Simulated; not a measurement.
# Charge state 0 of V_Se in ZnSe (F-43m), part 2 of 2

Wanted: the geometry of V_Se at charge 0 in ZnSe (F-43m), and the states that it brings. We take a cell of 54 host atoms with 1 Se taken out.

Plane-wave PAW DFT, r2SCAN and PBEsol; relaxation and single points of a defect supercell.

So far: The starting structure; Relaxation, r2SCAN.

## Step 3: Levels and charges at this geometry

Level of this step: plane-wave PAW DFT, r2SCAN; single point of a neutral defect supercell on the structure relaxed with r2SCAN; PAW set soft_1.

The relaxed structure is kept and the sampling changed to a 2×2×2 shifted mesh. This run also reports how far each state near the gap is spread.

The sampling is now a 2×2×2 shifted mesh.

File q0.point/input.yaml:

```yaml
crystal:
  checkpoint: "../q0.relax.run"
  host: checkpoint
basis:
  ecutwfc: 500
  xc_grid: 2
hamiltonian:
  xc: r2scan
  pseudopotentials: { kind: paw, paw: { folder: soft_1 } }
kpoints:
  mp_grid: { grid: [2, 2, 2], shift: [0.5, 0.5, 0.5] }
scf:
  occupations: { method: fermi_dirac, width: 0.01 }
  max_iter: 100
output:
  forces: true
  eigenvalues: true
  charged_corrections:
    epsilon: 7.48
    static_epsilon: 10.54
    defect_position: [0.416667, 0.416667, 0.416667]
  eigenstates: { localisation: true }
  populations: true
  band_densities: [{ bands: [v1, v1] }, { bands: [c1, c1] }]
  write_density: true
  write_potential: true
  volumetric_format: npy
  elf: true
checkpoint:
  read: "../q0.relax.run"
  write: "../q0.point.run"
  compress: false
  write_wavefunctions: false
  write_every: 100000
```

The run is started by

```console
> dft run input.yaml --threads 6 --pin off --max-ram 37683MiB --backend cuda --events-out ev --progress --plain --runs-dir out
```

Numbers of over 12 decimals in the logs are rounded to 6 here.

Log:

```text
[...]
crystal.checkpoint: the structure is that of <dir>, a `relax` run, at its step 10: its result, under r2scan at a charge of 0 e; 53 atoms read, 0 with a starting moment; crystal.structure_sha256 for this input is
[...]
GPU FFT provider: cuFFT
GPU libraries: cuBLAS 13.8.2, cuFFT 12.4.0, cuSOLVER 12.3.4
Crystal: 53 atoms, lattice volume = 1227.092 Å³
Basis set: ecut = 500 eV, 30923 PW (Γ), exchange–correlation on 180×180×180 points (8 copies of the dense FFT grid, shifted against one another)
Bands: 444, of which v1, the nominal top of the filled ones, is band 370 counted from 1 (369 counted from 0)
Symmetry: 1 space group operations
[...]
k-points: 4 of 8 (time reversal used)
[...]
Stability of the state it starts from, as read at its close in the unpolarized treatment: not read negative (Ritz values of 1 − χ₀K, real part plus size of imaginary part, from 0.95 to 1.1, by its mixing steps under no symmetry)
[...]
GPU buffer pool allocated for 729000 grid points (all kernels)
[...]
SCF iter   9: F=-232266.688145 eV  HF=-232266.688145 eV  |F-HF|=2.52e-8  |Δ(HF+E_count)|=   1.67e-8  Δρ=2.41e-6  dr2=4.66e-8  dr2_τ=4.04e-10  ethr=1.32e-11  ⟨swp⟩=10.0  Hψ=15102  notcnv=0
SCF 1 converged in 9 iterations: F = -232266.688145 eV  dr2 = 4.66e-8
[...]
SCF converged after 9 iterations
Free energy (F): -232266.688145 eV
[...]
Internal energy: -232266.688145 eV  (E = F + TS)
E sigma→0 (E₀):  -232266.688145 eV
Fermi energy:    7.048977 eV
[...]
--- Forces (eV/Å), atoms counted from 1 ---
  atom   1  Zn    -0.02791268    -0.02982635    -0.02983918
  atom   2  Se     0.02918972     0.02823634     0.02966733
  [... 9 atoms left out ...]
  atom  12  Se     0.00677210    -0.00199915    -0.00481750
  [... 3 atoms left out ...]
  atom  16  Se     0.00726525    -0.00322085    -0.00176504
  [... 7 atoms left out ...]
  atom  24  Se     0.00254010     0.00885568    -0.00507339
  [... 2 atoms left out ...]
  atom  27  Zn     0.00121340    -0.00743670    -0.00777254
  atom  28  Zn    -0.07361295    -0.08699189     0.11299032
  [... 2 atoms left out ...]
  atom  31  Se     0.00225639    -0.00551048     0.01040016
  atom  32  Zn    -0.07544275     0.10956945    -0.09044063
  [... 6 atoms left out ...]
  atom  39  Se     0.00566001     0.00314761    -0.00684177
  [... 3 atoms left out ...]
  atom  43  Se     0.00449975    -0.00679296     0.00461309
  atom  44  Zn     0.09674183    -0.05533165    -0.05628735
  [... 9 atoms left out ...]
  max |Σ_I F_I| component: 4.27e-4 eV/Å
--- Band table (eV) ---
[...]
[... further k-points left out ...]
--- Löwdin populations: 53 sites ---
  site symbol       q [e]
     0     Zn     10.7076
     1     Se     17.1047
  [... 9 atoms left out ...]
    11     Se     17.1050
  [... 3 atoms left out ...]
    15     Se     17.1050
  [... 7 atoms left out ...]
    23     Se     17.1032
  [... 2 atoms left out ...]
    26     Zn     10.7614
    27     Zn     11.0210
  [... 2 atoms left out ...]
    30     Se     17.1032
    31     Zn     11.0215
  [... 6 atoms left out ...]
    38     Se     17.1031
  [... 3 atoms left out ...]
    42     Se     17.1031
    43     Zn     10.9449
  [... 9 atoms left out ...]
  spilling = 0.006911 (of n_electrons = 740.000000)
--- Band densities, each state counted as filled ---
  window                                       electrons  max residual (eV)  cut levels
  bands: [v1, v1]                               2.000000             2.6e-9           0
  bands: [c1, c1]                               2.000000             3.0e-4           0
```

Run time: 14 s. Hardware: 1 × NVIDIA H100 80GB HBM3 with 6 threads of AMD EPYC 7R13 (Zen 3), shared host; peak memory 2.9 GiB; 52 s of CPU time.

Under r2SCAN at a 2×2×2 shifted mesh the largest force component on this structure is 0.11 eV/Å, so it isn't at rest in these settings.

From eigenstates.tsv, first k-point; energies on the run's zero. The participation number counts the atoms that a state is spread over, of 53; bands count from 0.

| spin | band | energy (eV) | occupation | participation | largest share on | share |
| --- | --- | --- | --- | --- | --- | --- |
| both | 364 | 5.410 | 2.00 | 29.0 | Se24 | 0.06 |
| both | 365 | 5.511 | 2.00 | 35.8 | Se12 | 0.05 |
| both | 366 | 5.515 | 2.00 | 35.8 | Se31 | 0.06 |
| both | 367 | 5.745 | 2.00 | 16.4 | Zn28 | 0.13 |
| both | 368 | 5.883 | 2.00 | 36.1 | Se41 | 0.05 |
| both | 369 | 5.888 | 2.00 | 36.1 | Se18 | 0.05 |
| both | 370 | 8.495 | 0.00 | 41.3 | Zn27 | 0.08 |
| both | 371 | 8.899 | 0.00 | 8.8 | Zn44 | 0.27 |
| both | 372 | 8.946 | 0.00 | 19.3 | Zn27 | 0.17 |
| both | 373 | 9.023 | 0.00 | 8.5 | Zn32 | 0.22 |
| both | 374 | 9.127 | 0.00 | 37.1 | Zn27 | 0.09 |

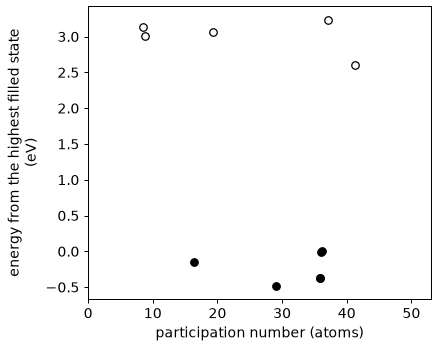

States next to the filling edge at the first k-point: energy against spread. Filled marks are occupied, open marks empty.

Under r2SCAN at the first k-point of a 2×2×2 shifted mesh, the highest filled state is spread over 36 of 53 atoms, and the lowest empty one, 2.61 eV above it, is spread over 41 of 53 atoms.

Löwdin populations of the atoms near the centre, and their excess over far atoms of the same element, which can also hold differences between inequivalent host sites (the log counts sites from 0):

| atom | distance from the centre (Å) | electrons | excess |
| --- | --- | --- | --- |
| Zn28 | 1.93 | 11.021 | 0.310 |
| Zn32 | 1.94 | 11.022 | 0.310 |
| Zn44 | 2.08 | 10.945 | 0.234 |
| Zn27 | 2.94 | 10.761 | 0.050 |
| Se24 | 3.86 | 17.103 | -0.005 |
| Se31 | 3.88 | 17.103 | -0.005 |
| Se12 | 3.88 | 17.105 | -0.003 |
| Se16 | 3.89 | 17.105 | -0.003 |

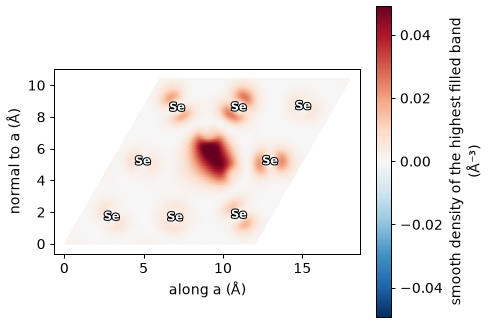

Smooth density of the highest filled band in the ac plane at fractional y = 0.417, through the centre, with atoms of Se within 0.45 Å of it.

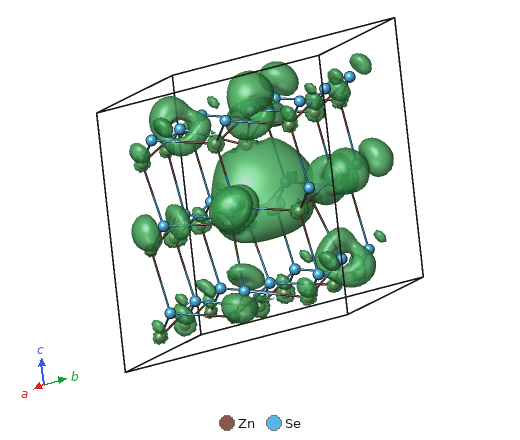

Surfaces of smooth density of the highest filled band = ±0.0065 Å⁻³, which hold about 50 % of the integral of its size. The two colours are the two signs.

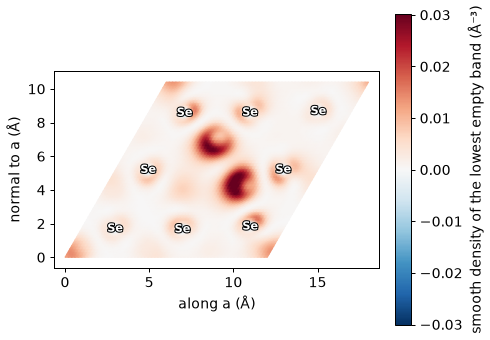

Smooth density of the lowest empty band in the ac plane at fractional y = 0.417, through the centre, with atoms of Se within 0.45 Å of it.

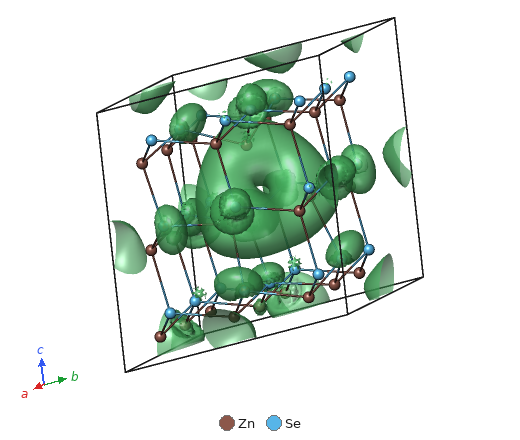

Surfaces of smooth density of the lowest empty band = ±0.0047 Å⁻³, which hold about 50 % of the integral of its size. The two colours are the two signs.

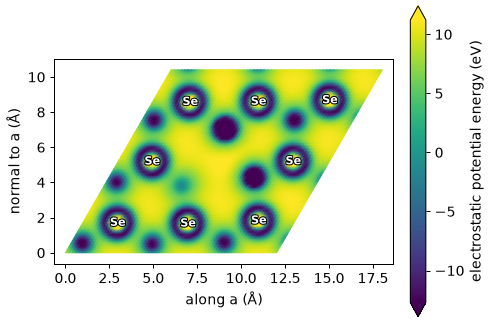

Electrostatic potential energy in the ac plane at fractional y = 0.417, through the centre, with atoms of Se within 0.45 Å of it. With pseudopotentials it is smooth inside the atoms' cores, unlike the true potential.

## Step 4: Levels and charges at this geometry, PBEsol

PBEsol on the same structure is run to see how far the result rests on the functional, though not on the errors that semilocal functionals share. This run also reports how far each state near the gap is spread.

q0.pbesol/input.yaml, as its differences from q0.point/input.yaml of step 3:

```diff
@@ -4,7 +4,7 @@
 basis:
-  ecutwfc: 500
+  ecutwfc: 420
   xc_grid: 2
 hamiltonian:
-  xc: r2scan
-  pseudopotentials: { kind: paw, paw: { folder: soft_1 } }
+  xc: pbesol
+  pseudopotentials: { kind: paw, paw: { folder: soft_1 }, xc_functional: pbe }
 kpoints:
@@ -27,6 +27,4 @@
   volumetric_format: npy
-  elf: true
 checkpoint:
-  read: "../q0.relax.run"
-  write: "../q0.point.run"
+  write: "../q0.pbesol.run"
   compress: false
```

Log:

```text
[...]
GPU FFT provider: cuFFT
GPU libraries: cuBLAS 13.8.2, cuFFT 12.4.0, cuSOLVER 12.3.4
Crystal: 53 atoms, lattice volume = 1227.092 Å³
Basis set: ecut = 420 eV, 23973 PW (Γ), exchange–correlation on 162×162×162 points (8 copies of the dense FFT grid, shifted against one another)
Bands: 444, of which v1, the nominal top of the filled ones, is band 370 counted from 1 (369 counted from 0)
Symmetry: 1 space group operations
[...]
k-points: 4 of 8 (time reversal used)
[...]
GPU buffer pool allocated for 531441 grid points (all kernels)
[...]
SCF iter   1: F=—  HF=-229656.343922 eV  |F-HF|=—  |Δ(HF+E_count)|=         —  Δρ=5.96e-2  dr2=3.05e1  ethr=3.10e-3  ⟨swp⟩=5.8  Hψ=6952  notcnv=0  defer=62
[...]
atom  44  Zn     0.06082546    -0.02057970    -0.02145091
  [... 9 atoms left out ...]
  max |Σ_I F_I| component: 1.03e-5 eV/Å
--- Band table (eV) ---
[...]
[... further k-points left out ...]
--- Löwdin populations: 53 sites ---
  site symbol       q [e]
     0     Zn     10.7485
     1     Se     17.0470
[...]
11     Se     17.0453
[...]
15     Se     17.0453
[...]
23     Se     17.0433
[...]
26     Zn     10.8027
    27     Zn     11.0571
  [... 2 atoms left out ...]
    30     Se     17.0433
    31     Zn     11.0576
  [... 6 atoms left out ...]
    38     Se     17.0438
  [... 3 atoms left out ...]
    42     Se     17.0438
    43     Zn     10.9843
  [... 9 atoms left out ...]
  spilling = 0.007445 (of n_electrons = 740.000000)
--- Band densities, each state counted as filled ---
  window                                       electrons  max residual (eV)  cut levels
  bands: [v1, v1]                               2.000000             2.6e-9           0
  bands: [c1, c1]                               2.000000             4.0e-5           0
[key lines of the parts left out:]
SCF converged after 12 iterations
Free energy (F): -229646.441004 eV
Fermi energy:    6.980697 eV
```

It took 9.2 s on 1 × NVIDIA H100 80GB HBM3 with 6 threads; peak memory 2.4 GiB; 36 s of CPU time.

Under PBEsol at a 2×2×2 shifted mesh the largest force component on this structure is 0.10 eV/Å.

Under PBEsol at the first k-point of a 2×2×2 shifted mesh, the highest filled state is spread over 36 of 53 atoms, and the lowest empty one, 2.02 eV above it, is spread over 45 of 53 atoms.

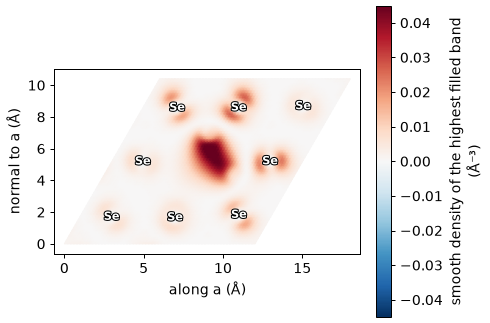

Smooth density of the highest filled band in the ac plane at fractional y = 0.417, through the centre, with atoms of Se within 0.45 Å of it.

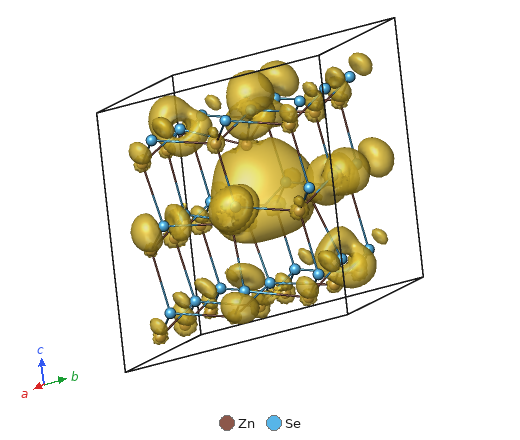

Surfaces of smooth density of the highest filled band = ±0.0061 Å⁻³, which hold about 50 % of the integral of its size. The two colours are the two signs.

From the caveats of place-levels on the r2SCAN run of this state at a 2×2×2 shifted mesh, each cut to its opening words:

- charge 0: its alignment with the host at atomic sites is doubtful: the mean over the far sites moves by -0.0714 eV from their farther parts to their nearer, more than [...]

## Step 5: Summary of results

| Item | Value |
| --- | --- |
| charge | 0 |
| total moment | none, the run has no spin polarisation |
| energy gained in the first finished relaxation of this state as set up | 0.81 eV, from the randomly displaced start |
| largest displacement from the ideal sites (r2SCAN) | 0.55 Å |
| atoms nearest to the centre (r2SCAN) | Zn 1.93, Zn 1.94, Zn 2.08, Zn 2.94, Se 3.86, Se 3.88, Se 3.88, Se 3.89, Se 3.90, Se 3.91 Å |
| highest filled state at the first k-point (r2SCAN, 2×2×2 shifted mesh) | spread over 36 of 53 atoms |
| lowest empty state at the first k-point (r2SCAN, 2×2×2 shifted mesh) | 2.61 eV above it, spread over 41 of 53 atoms |
| highest filled state at the first k-point (PBEsol, 2×2×2 shifted mesh) | spread over 36 of 53 atoms |
| lowest empty state at the first k-point (PBEsol, 2×2×2 shifted mesh) | 2.02 eV above it, spread over 45 of 53 atoms |

At charge 0 the cell relaxes by 0.81 eV from its start (a figure that depends in part on that start) in its first finished relaxation; after the last one (r2SCAN) atoms stand up to 0.55 Å from the ideal sites; at the first k-point (r2SCAN, 2×2×2 shifted mesh) the highest filled state is spread over 36 of 53 atoms and the lowest empty one lies 2.61 eV above it. place-levels (r2SCAN) holds charge 0 at 0 μB, and puts (+1/0) at 0.74 eV (no change of the lowest state) and (0/−1) at 2.02 eV above the valence top, with a gap of 1.86 eV. The energy fell by 0.807 eV from the randomly displaced start; against the sites as typed, Zn32 ends farthest off, by 0.55 Å, once the mean shift is taken out. Under r2SCAN at a 2×2×2 shifted mesh the largest force component on this structure is 0.11 eV/Å, so it isn't at rest in these settings. What this leaves open (r2SCAN results): r2SCAN makes the gap too small and tends to spread out bound carriers; force components of up to 0.11 eV/Å remain in a run at the final settings.

[Logs are printed without paths, hosts, clocks, repeated set-up lines and the standing remarks that a program may print on its own settings, such as how far it seeks lower states.]

[Hosts, paths, dates, database ids (printed as entryN), source tags and the programs' standing remarks are cut or masked in the printed files.]

[A defect's name tells the site on which it was built; relaxed atoms can leave that site.]

[For some hosts the program warned that the k-mesh of the response run may be too coarse for force constants and the static dielectric constant; such warnings are not shown here.]
